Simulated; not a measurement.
# C₂H₄OSi: single points with varied inputs, part 2 of 2

Gaussian basis; the settings change from run to run. The steps go on from the part before.

**7. PBEsol/aug-pcseg-2**

This run has finite nuclei, high accuracy.

in.yaml reads:

```yaml
crystal:
  periodic: [false, false, false]
  atoms:
    - {symbol: Si, position_ang: [-0.218303, 1.192347, -0.463291]}
    - {symbol: C, position_ang: [0.277902, -0.431923, 0.171325]}
    - {symbol: C, position_ang: [0.516541, -1.619780, 0.622905]}
    - {symbol: O, position_ang: [-0.792007, -1.763058, 0.567968]}
    - {symbol: H, position_ang: [-0.917934, 1.054308, -1.764492]}
    - {symbol: H, position_ang: [-1.104560, 1.884064, 0.505056]}
    - {symbol: H, position_ang: [1.049542, 1.945754, -0.634414]}
    - {symbol: H, position_ang: [1.281019, -2.318714, 0.939343]}
basis:
  gaussian: {orbitals: aug-pcseg-2, nuclear_model: gaussian}
hamiltonian: {xc: {name: PBEsol}}
accuracy: high
output: {forces: true}
```

Command:

```bash
$ dft run in.yaml --threads 2 --pin off --events-out ev --progress --plain --max-ram 4352MiB
```

The program printed, cut to the lines that bear on the results:

```text
Functional definition: PBEsol
  name "PBEsol"
  cite "Perdew et al., Phys. Rev. Lett. 100, 136406 (2008) doi:10.1103/PhysRevLett.100.136406"
  cite "Perdew, Burke & Ernzerhof, Phys. Rev. Lett. 77, 3865 (1996) doi:10.1103/PhysRevLett.77.3865"
  parent pbesol
[...]
4270 factors; integrals over basis functions are off by at most 3.6e-9 eV
[...]
mean field -12022.42298829 eV, -441.8158957289 hartree, gradient 2.5e-8 eV, S^2 0.000000; 0 other end points of the search recorded, 0 dependent functions left out
[...]
reference -12022.42299666 eV, -441.8158960362 hartree; 19, 19 occupied and 261, 261 virtual orbitals, 4270 factors
Total energy: -12022.42299666 eV, -441.8158960362 hartree
Atom 0 at    -0.218303     1.192347    -0.463291 Å, force     0.071196    -0.275382     0.106934 eV/Å
Atom 1 at     0.277902    -0.431923     0.171325 Å, force     0.008130     1.020606    -0.370883 eV/Å
Atom 2 at     0.516541    -1.619780     0.622905 Å, force     0.312411    -0.473710     0.196534 eV/Å
Atom 3 at    -0.792007    -1.763058     0.567968 Å, force    -0.580227    -0.264161     0.049027 eV/Å
Atom 4 at    -0.917934     1.054308    -1.764492 Å, force    -0.109725    -0.009693    -0.204011 eV/Å
Atom 5 at    -1.104560     1.884064     0.505056 Å, force    -0.138342     0.117676     0.144063 eV/Å
Atom 6 at     1.049542     1.945754    -0.634414 Å, force     0.188886     0.104565    -0.022663 eV/Å
Atom 7 at     1.281019    -2.318714     0.939343 Å, force     0.247670    -0.219901     0.101000 eV/Å
Dipole moment:     0.361634     0.094845    -0.005460 e Å
```

Run time: 39 s. Hardware: 2 threads of Arm Neoverse V1, shared host; peak memory 2.1 GiB.

Largest force 1.086 eV/Å, dipole 1.80 D.

**8. B2PLYP/6-31G**

Set apart from the defaults: atoms shaken by 0.08 Å.

in.yaml reads:

```yaml
crystal:
  periodic: [false, false, false]
  atoms:
    - {symbol: Si, position_ang: [-0.174300, 1.313215, -0.447932]}
    - {symbol: C, position_ang: [0.148873, -0.306319, 0.067674]}
    - {symbol: C, position_ang: [0.489194, -1.575297, 0.592352]}
    - {symbol: O, position_ang: [-0.841885, -1.793404, 0.460592]}
    - {symbol: H, position_ang: [-0.934874, 1.110610, -1.778766]}
    - {symbol: H, position_ang: [-1.230973, 1.918344, 0.579276]}
    - {symbol: H, position_ang: [1.152913, 1.921512, -0.560345]}
    - {symbol: H, position_ang: [1.224114, -2.263302, 1.071164]}
basis:
  gaussian: {orbitals: 6-31G}
hamiltonian: {xc: {name: B2PLYP}}
```

The command is unchanged.

The program printed, cut to the lines that bear on the results:

```text
Functional definition: B2PLYP
  name "B2PLYP"
  cite "Grimme, J. Chem. Phys. 124, 034108 (2006) doi:10.1063/1.2148954"
  cite "Becke, Phys. Rev. A 38, 3098 (1988) doi:10.1103/PhysRevA.38.3098"
  cite "Lee, Yang & Parr, Phys. Rev. B 37, 785 (1988) doi:10.1103/PhysRevB.37.785"
[...]
597 factors; integrals over basis functions are off by at most 2.4e-4 eV
[...]
mean field -12042.67491457 eV, -442.5601402921 hartree, gradient 4.7e-6 eV, S^2 0.000000; 0 other end points of the search recorded, 0 dependent functions left out; unrestricted orbitals would lower it
8 core orbitals not correlated: weight in the atoms' cores, before any rotation towards them, 1.000 or more for the frozen orbitals, at most 0.000 for the correlated occupied ones
reference -12042.67504917 eV, -442.5601452388 hartree; 11, 11 occupied and 29, 29 virtual orbitals, 597 factors
second order -14.26703564 eV of doubles, -0.00000000 eV of singles
Total energy: -12046.52714880 eV, -442.7017072889 hartree
```

Run time: 1.6 s. Hardware: 2 threads of Arm Neoverse V1, shared host.

**9. wB97X-V/ANO-RCC-VTZP**

This run has charge +1, multiplicity 2.

in.yaml reads:

```yaml
crystal:
  periodic: [false, false, false]
  atoms:
    - {symbol: Si, position_ang: [-0.218303, 1.192347, -0.463291]}
    - {symbol: C, position_ang: [0.277902, -0.431923, 0.171325]}
    - {symbol: C, position_ang: [0.516541, -1.619780, 0.622905]}
    - {symbol: O, position_ang: [-0.792007, -1.763058, 0.567968]}
    - {symbol: H, position_ang: [-0.917934, 1.054308, -1.764492]}
    - {symbol: H, position_ang: [-1.104560, 1.884064, 0.505056]}
    - {symbol: H, position_ang: [1.049542, 1.945754, -0.634414]}
    - {symbol: H, position_ang: [1.281019, -2.318714, 0.939343]}
basis:
  gaussian: {orbitals: ANO-RCC-VTZP}
total_charge: 1
magnetization: {spin_polarized: true, initial_magnetization: 1}
hamiltonian: {xc: {name: wB97X-V}}
output: {forces: true}
```

The command is unchanged.

The program printed, cut to the lines that bear on the results:

```text
Functional definition: wB97X-V
  name "wB97X-V"
  cite "Mardirossian & Head-Gordon, Phys. Chem. Chem. Phys. 16, 9904 (2014) doi:10.1039/C3CP54374A"
  cite "Becke, J. Chem. Phys. 107, 8554 (1997) doi:10.1063/1.475007"
  cite "Vydrov & Van Voorhis, J. Chem. Phys. 133, 244103 (2010) doi:10.1063/1.3521275"
[...]
      + integral(e_c_pw_opposite_spin*poly(b97_u_opposite, cos0, cos1)) + vv10(b, c)
1208 factors; their error is unknown
338 factors; integrals over basis functions are off by at most 1.1e-5 eV
[...]
mean field -12069.52162803 eV, -443.5467388143 hartree, gradient 8.1e-5 eV, S^2 0.768350; 0 other end points of the search recorded, 0 dependent functions left out
[...]
reference -12069.52162600 eV, -443.5467387398 hartree; 19, 18 occupied and 161, 162 virtual orbitals, 1208 factors
Total energy: -12069.52162600 eV, -443.5467387398 hartree
Relativity: scalar
Atom 0 at    -0.218303     1.192347    -0.463291 Å, force    -0.726494     2.844088    -1.097162 eV/Å
Atom 1 at     0.277902    -0.431923     0.171325 Å, force    -1.585457    -0.457796     0.036740 eV/Å
Atom 2 at     0.516541    -1.619780     0.622905 Å, force    -0.129771    -2.678035     0.963199 eV/Å
Atom 3 at    -0.792007    -1.763058     0.567968 Å, force     2.072871     1.686991    -0.443621 eV/Å
Atom 4 at    -0.917934     1.054308    -1.764492 Å, force     0.144838    -0.455171     0.163884 eV/Å
Atom 5 at    -1.104560     1.884064     0.505056 Å, force     0.142582    -0.445392     0.188729 eV/Å
Atom 6 at     1.049542     1.945754    -0.634414 Å, force     0.068180    -0.384011     0.145853 eV/Å
Atom 7 at     1.281019    -2.318714     0.939343 Å, force     0.013251    -0.110675     0.042379 eV/Å
Dipole moment:     0.487707    -0.241326     0.127807 e Å
```

Wall time 31 s (2 threads of Arm Neoverse V1, shared host); peak memory 0.76 GiB.

Largest force 3.134 eV/Å, ⟨S²⟩ 0.768.

**10. wB97M-V/def2-mTZVPP**

Set apart from the defaults: coordinates scaled by 1.12, the search for lower states set to full.

in.yaml reads:

```yaml
crystal:
  periodic: [false, false, false]
  atoms:
    - {symbol: Si, position_ang: [-0.244500, 1.335429, -0.518886]}
    - {symbol: C, position_ang: [0.311250, -0.483754, 0.191884]}
    - {symbol: C, position_ang: [0.578526, -1.814153, 0.697654]}
    - {symbol: O, position_ang: [-0.887048, -1.974625, 0.636124]}
    - {symbol: H, position_ang: [-1.028086, 1.180825, -1.976231]}
    - {symbol: H, position_ang: [-1.237107, 2.110152, 0.565663]}
    - {symbol: H, position_ang: [1.175487, 2.179245, -0.710544]}
    - {symbol: H, position_ang: [1.434741, -2.596959, 1.052064]}
basis:
  gaussian: {orbitals: def2-mTZVPP}
hamiltonian: {xc: {name: wB97M-V}}
scf: {lower_state_search: full}
output: {forces: true}
```

Same command.

The program printed, cut to the lines that bear on the results:

```text
Functional definition: wB97M-V
  name "wB97M-V"
  cite "Mardirossian & Head-Gordon, J. Chem. Phys. 144, 214110 (2016) doi:10.1063/1.4952647"
  cite "Becke, J. Chem. Phys. 107, 8554 (1997) doi:10.1063/1.475007"
  cite "Vydrov & Van Voorhis, J. Chem. Phys. 133, 244103 (2010) doi:10.1063/1.3521275"
  # Of w^i u^j: cxij and so on, Table III.
[...]
  gx(w, u) = 1 - cx + cx01*u + cx10*w
  gss(w, u) = css00 + css04*u^4 + css10*w + css20*w^2 + css43*w^4*u^3
  gos(w, u) = cos00 + cos10*w + (cos20 + cos21*u)*w^2 + (cos60 + cos61*u)*w^6
[...]
      + integral(e_c_pw_mod_opposite_spin*gos(b97_w_opposite, b97_u_opposite)) + vv10(b, c)
1008 factors; integrals over basis functions are off by at most 1.4e-3 eV
285 factors; integrals over basis functions are off by at most 1.0e-5 eV
[...]
mean field -12056.49190986 eV, -443.0679055036 hartree, gradient 4.2e-5 eV, S^2 0.000000; 0 other end points of the search recorded, 0 dependent functions left out
[...]
reference -12056.49195634 eV, -443.0679072116 hartree; 19, 19 occupied and 90, 90 virtual orbitals, 1008 factors
Total energy: -12056.49195634 eV, -443.0679072116 hartree
Atom 0 at    -0.244500     1.335429    -0.518886 Å, force     0.059477    -0.120450     0.048268 eV/Å
Atom 1 at     0.311250    -0.483754     0.191884 Å, force     0.285473    -4.903687     1.803855 eV/Å
Atom 2 at     0.578526    -1.814153     0.697654 Å, force    -3.781801     4.068805    -1.792957 eV/Å
Atom 3 at    -0.887048    -1.974625     0.636124 Å, force     5.166417     1.202139    -0.014276 eV/Å
Atom 4 at    -1.028086     1.180825    -1.976231 Å, force     1.204275     0.125041     2.202353 eV/Å
Atom 5 at    -1.237107     2.110152     0.565663 Å, force     1.514283    -1.253112    -1.566362 eV/Å
Atom 6 at     1.175487     2.179245    -0.710544 Å, force    -2.081830    -1.347362     0.321318 eV/Å
Atom 7 at     1.434741    -2.596959     1.052064 Å, force    -2.366293     2.228626    -1.002199 eV/Å
Dipole moment:     0.489615     0.365910    -0.093966 e Å
```

It took 8 s on 2 threads of Arm Neoverse V1, shared host; peak memory 0.27 GiB.

Largest force 5.837 eV/Å, dipole 2.97 D.

**11. The runs in one table**

```csv
level,charge,multiplicity,geometry,functions,energy (eV),time
wB97/6-31++G**,0,1,shaken,104,-12045.014,4.9 s
PBE0-DH/def2-SVP,0,1,relaxed,80,-12044.627,1.7 s
PBE-QIDH/cc-pVTZ-DK,0,1,relaxed,180,-12068.922,5 s
B3LYP/cc-pVTZ-DK,-1,2,scaled,180,-12074.378,22 s
wB97M-V/6-31G,0,1,"shaken, point charge",48,-12050.428,4.5 s
PBEsol/aug-pcseg-2,0,1,relaxed,280,-12022.423,39 s
B2PLYP/6-31G,0,1,shaken,48,-12046.527,1.6 s
wB97X-V/ANO-RCC-VTZP,1,2,relaxed,180,-12069.522,31 s
wB97M-V/def2-mTZVPP,0,1,scaled,109,-12056.492,8 s
```

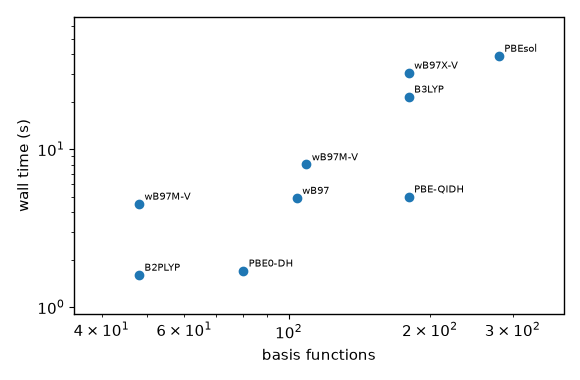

Wall time against the number of basis functions (shared host).

**12. What came out**

What follows sums up all 2 parts.

| quantity | value |
| --- | --- |
| runs | 9 |
| quickest | B2PLYP/6-31G, 1.6 s |
| slowest | PBEsol/aug-pcseg-2, 39 s |
| spread of total energies, same state and geometry | 46.5 eV |

PBEsol/aug-pcseg-2 took 24 times as long as B2PLYP/6-31G. The jobs differ in tasks and options as well as level. The totals spread over 46 eV; they can't be compared across methods or bases. Some of these runs are scalar-relativistic and others not, which shifts the totals of all-electron atoms past neon by eV; core potentials, where a basis has them, take the core out of the total altogether. At the PBE0-D4/def2-TZVP geometry and in the same state, runs without warnings or point charges leave forces up to 1.09 eV/Å (PBEsol/aug-pcseg-2), against 48.6 eV/Å where the atoms were moved.
